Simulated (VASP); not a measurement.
**HfO2 (Fm-3m) under a change of volume**

Wanted: the response of HfO2 to a change of volume, as a table, with a fit that predicts a row left out.

Main program and level: VASP 6.6.1; PBEsol; plane waves and PAW (Hf_sv_GW, O), in the first sound run; inputs show where later runs differ.

## (1) The structure

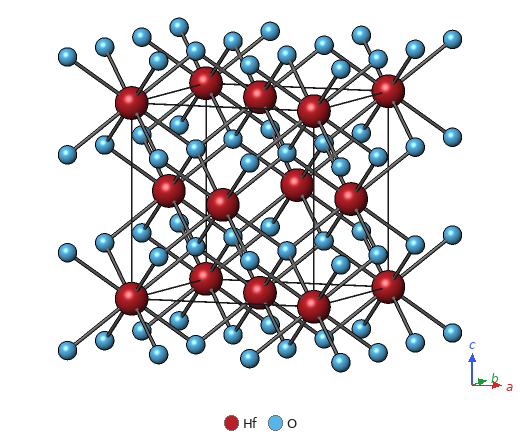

The starting structure, seen slightly off an axis (hafnium red, oxygen blue). This picture shows the conventional cell, with its axes. Some periodic images of atoms are drawn too.

## (2) Relax the crystal, PBEsol

The series starts from the cell that this level prefers, so that zero strain is near zero stress.

This step took 2 runs in a row; the last is shown.

Level: PBEsol; plane waves and PAW (Hf_sv_GW, O).

File INCAR:

```
SYSTEM = HfO2
PREC = Accurate
ENCUT = 600
EDIFF = 1E-07
NELM = 120
ISMEAR = 0
SIGMA = 0.02
LREAL = .FALSE.
ALGO = Normal
GGA = PS
NBANDS = 18
LASPH = .TRUE.
LORBIT = 11
LWAVE = .FALSE.
LCHARG = .FALSE.
KPAR = 16
IBRION = 2
NSW = 40
ISIF = 3
EDIFFG = -0.005
POTIM = 0.4
```

File POSCAR:

```
HfO2
1.0
    0.0000000000      2.5186470720      2.5186470720
    2.5186470720      0.0000000000      2.5186470720
    2.5186470720      2.5186470720      0.0000000000
Hf O
1 2
Direct
    0.0000000000      0.0000000000      0.0000000000
    0.2500000000      0.2500000000      0.2500000000
    0.7500000000      0.7500000000      0.7500000000
```

File KPOINTS:

```
Automatic mesh
0
Gamma
10 10 10
0 0 0
```

Potentials, in the order of the species: Hf_sv_GW and O (PBE family, release 64).

On the command line:

```console
$ mpirun -np 16 vasp_std
```

Output:

```text
[banner, memory and clock lines left out]
running   16 mpi-ranks, on    1 nodes
[...]
|                                                                             |
|           W    W    AA    RRRRR   N    N  II  N    N   GGGG   !!!           |
|           W    W   A  A   R    R  NN   N  II  NN   N  G    G  !!!           |
|           W    W  A    A  R    R  N N  N  II  N N  N  G       !!!           |
|           W WW W  AAAAAA  RRRRR   N  N N  II  N  N N  G  GGG   !            |
|           WW  WW  A    A  R   R   N   NN  II  N   NN  G    G                |
|           W    W  A    A  R    R  N    N  II  N    N   GGGG   !!!           |
|                                                                             |
|     For optimal performance we recommend to set                             |
|       NCORE = 2 up to number-of-cores-per-socket                            |
|     NCORE specifies how many cores store one orbital (NPAR=cpu/NCORE).      |
|     This setting can greatly improve the performance of VASP for DFT.       |
[...]
|     You enforced a specific xc type in the INCAR file but a different       |
|     [... a line on the potential file left out ...]
|     I HOPE YOU KNOW WHAT YOU ARE DOING!                                     |
|                                                                             |

 LDA part: xc-table for (Slater+PW92), standard interpolation
 POSCAR, INCAR and KPOINTS ok, starting setup
[...]
entering main loop
       N       E                     dE             d eps       ncg     rms          rms(c)
DAV:   1     0.157324349114E+03    0.15732E+03   -0.15725E+04  1692   0.149E+03
DAV:   2    -0.335618489558E+02   -0.19089E+03   -0.18630E+03  2144   0.334E+02
DAV:   3    -0.409746642181E+02   -0.74128E+01   -0.73939E+01  2082   0.685E+01
DAV:   4    -0.410006622788E+02   -0.25998E-01   -0.25988E-01  2250   0.463E+00
[...]
DAV:  13    -0.343488810928E+02    0.13016E-05   -0.16981E-05  1840   0.255E-02    0.546E-02
DAV:  14    -0.343488806461E+02    0.44662E-06   -0.14888E-06  1918   0.944E-03    0.347E-02
DAV:  15    -0.343488806414E+02    0.47789E-08   -0.70422E-08  1290   0.221E-03
   1 F= -.34348881E+02 E0= -.34348881E+02  d E =-.343489E+02
[...]
reached required accuracy - stopping structural energy minimisation
```

Wall time 16 s (16 MPI ranks of AMD EPYC 7R43, shared host); peak memory 2.8 GiB.

The logs omit lines about the potential files and the build; timing stands in the text.

OUTCAR, selected parts (step 2):

```text
  Total        0.0105451      0.0105451      0.0105451      0.0000000     -0.0000000      0.0000000
  in kB        0.5287259      0.5287259      0.5287259      0.0000000     -0.0000000      0.0000000
  external PRESSURE =       0.5287259 kB  Pullay stress =       0.0000000 kB

 POSITION                                       TOTAL-FORCE (eV/Angst)
 -----------------------------------------------------------------------------------
      0.00000      0.00000      0.00000        -0.000000      0.000000     -0.000000
      1.25932      1.25932      1.25932        -0.000000      0.000000      0.000000
      3.77797      3.77797      3.77797         0.000000     -0.000000     -0.000000
 -----------------------------------------------------------------------------------
    total drift:                                0.000000      0.000000      0.000000

  FREE ENERGIE OF THE ION-ELECTRON SYSTEM (eV)
  ---------------------------------------------------
  free  energy   TOTEN  =       -34.3488806414 eV

  energy  without entropy=      -34.3488806414  energy(sigma->0) =      -34.34888064

 reached required accuracy - stopping structural energy minimisation

[... 3 further parts left out ...]
[key lines of the parts left out:]
E-fermi :   7.3032
```

Numbers from this step:

| Property | Result |
| --- | --- |
| energy(sigma→0) of the program | -34.3489 eV |
| stress, compression positive | xx, yy, zz 0.05, 0.05, 0.05 GPa |
| volume | 31.954 Å³ |
| ionic steps | 1 |

## (3) Relax at fixed volume, PBEsol

One member in full: the volume is scaled by 1.06, and shape and atoms relax at that volume.

Level: PBEsol; plane waves and PAW (Hf_sv_GW, O).

Edit INCAR of step 2 so:

```diff
@@ -15,7 +15,7 @@
 LCHARG = .FALSE.
-KPAR = 16
+KPAR = 4
 IBRION = 2
 NSW = 40
-ISIF = 3
-EDIFFG = -0.005
+ISIF = 4
+EDIFFG = -0.004
 POTIM = 0.4
```

File POSCAR:

```
HfO2
1.0
    0.0000000000      2.5680448498      2.5680448498
    2.5680448498      0.0000000000      2.5680448498
    2.5680448498      2.5680448498      0.0000000000
Hf O
1 2
Direct
    0.0000000000      0.0000000000      0.0000000000
    0.2500000000      0.2500000000      0.2500000000
    0.7500000000      0.7500000000      0.7500000000
```

KPOINTS is that of step 2.

On the command line:

```console
$ mpirun -np 4 vasp_std
```

Output:

```text
[banner, memory and clock lines left out]
running    4 mpi-ranks, on    1 nodes
[...]
[... a notice as in an earlier step ...]

 LDA part: xc-table for (Slater+PW92), standard interpolation
 POSCAR, INCAR and KPOINTS ok, starting setup
[...]
entering main loop
       N       E                     dE             d eps       ncg     rms          rms(c)
DAV:   1     0.157659151590E+03    0.15766E+03   -0.15877E+04  1692   0.150E+03
DAV:   2    -0.338385569355E+02   -0.19150E+03   -0.18625E+03  2240   0.333E+02
DAV:   3    -0.410553367880E+02   -0.72168E+01   -0.71936E+01  1984   0.676E+01
DAV:   4    -0.410863160588E+02   -0.30979E-01   -0.30964E-01  2312   0.502E+00
[...]
DAV:  13    -0.342662030235E+02   -0.37620E-05   -0.16486E-05  1798   0.286E-02    0.200E-01
DAV:  14    -0.342662028205E+02    0.20297E-06   -0.24361E-06  2138   0.978E-03    0.257E-02
DAV:  15    -0.342662028373E+02   -0.16794E-07   -0.10145E-07  1242   0.224E-03
   1 F= -.34266203E+02 E0= -.34266203E+02  d E =-.342662E+02
[...]
reached required accuracy - stopping structural energy minimisation
```

Run time: 30 s. Hardware: 4 MPI ranks; peak memory 0.65 GiB; 1.9 min of CPU time.

From OUTCAR (step 3):

```text
  Total       -2.9629311     -2.9629311     -2.9629311      0.0000000      0.0000000     -0.0000000
  in kB     -140.1503947   -140.1503947   -140.1503947      0.0000000      0.0000000     -0.0000000
  external PRESSURE =    -140.1503947 kB  Pullay stress =       0.0000000 kB

 POSITION                                       TOTAL-FORCE (eV/Angst)
 -----------------------------------------------------------------------------------
      0.00000      0.00000      0.00000        -0.000000     -0.000000     -0.000000
      1.28402      1.28402      1.28402         0.000000      0.000000     -0.000000
      3.85207      3.85207      3.85207        -0.000000     -0.000000      0.000000
 -----------------------------------------------------------------------------------
    total drift:                                0.000000     -0.000000      0.000000

  FREE ENERGIE OF THE ION-ELECTRON SYSTEM (eV)
  ---------------------------------------------------
  free  energy   TOTEN  =       -34.2662028373 eV

  energy  without entropy=      -34.2662028373  energy(sigma->0) =      -34.26620284

[... 2 parts as in an earlier step ...]

[... 2 further parts left out ...]
[key lines of the parts left out:]
E-fermi :   6.6764
```

Read from the output:

- energy(sigma→0) of the program: -34.2662 eV
- stress, compression positive: xx, yy, zz -14.02, -14.02, -14.02 GPa
- ionic steps: 1

[end of part 1 of 3]

[Lines on the potential files, build, host, timing and source positions are cut from VASP's logs without a mark.]

[Logs are printed without paths, hosts, clocks, repeated set-up lines and the standing remarks that a program may print on its own settings, such as how far it seeks lower states.]

[Hosts, paths, dates, database ids (printed as entryN), source tags and the programs' standing remarks are cut or masked in the printed files.]

[In band tables of VASP the shares of atoms and orbitals are scaled to a sum of 1 inside the atoms' spheres.]
